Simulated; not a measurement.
# Resistivity of BaBi₃ from phonon scattering

BaBi₃ (space group Pm3̄m, No. 221); a = 5.056 Å. Computed with PBEsol: phonons by linear response on 3 × 3 × 3 wavevectors and couplings interpolated to a 16 × 16 × 16 mesh, at the computed lattice constants.

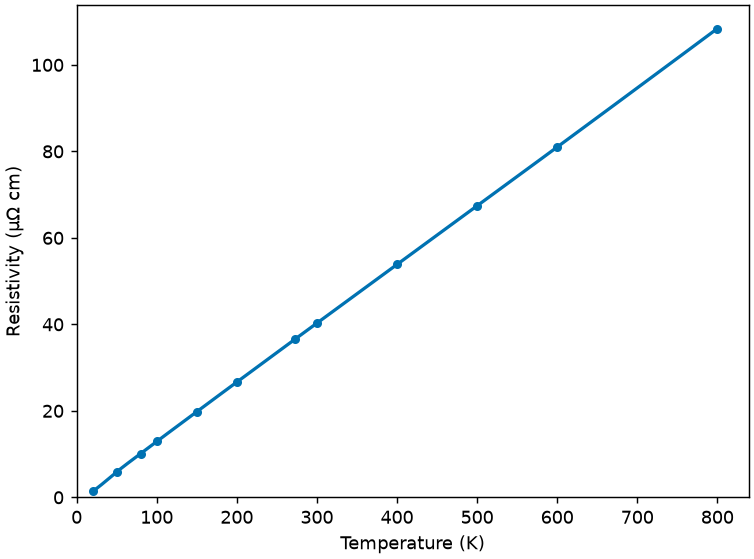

At 300 K scattering by phonons gives 40.3 μΩ cm. Above room temperature the resistivity rises as T to the power 1.01, in proportion to T, as the number of phonons does. Between the two finest meshes of electron states the value at 300 K still changes by 5 %. Impurities, defects and surfaces, which add to the resistivity of a real sample, are left out.

Spin–orbit coupling is left out; with Bi in the crystal it can change these values noticeably.

Whether BaBi₃ takes this structure at room conditions isn't tested here.

Measured cost: 57 s on 1 × NVIDIA GB200 (shared by up to 2 runs) with 16 threads of Arm Neoverse V2, shared host (DFPT phonons and electron-phonon coupling, PBEsol, BaBi3, 4 atoms, k-mesh 9×9×9, cutoff 420 eV, q-mesh 3×3×3, dense mesh 16×16×16).
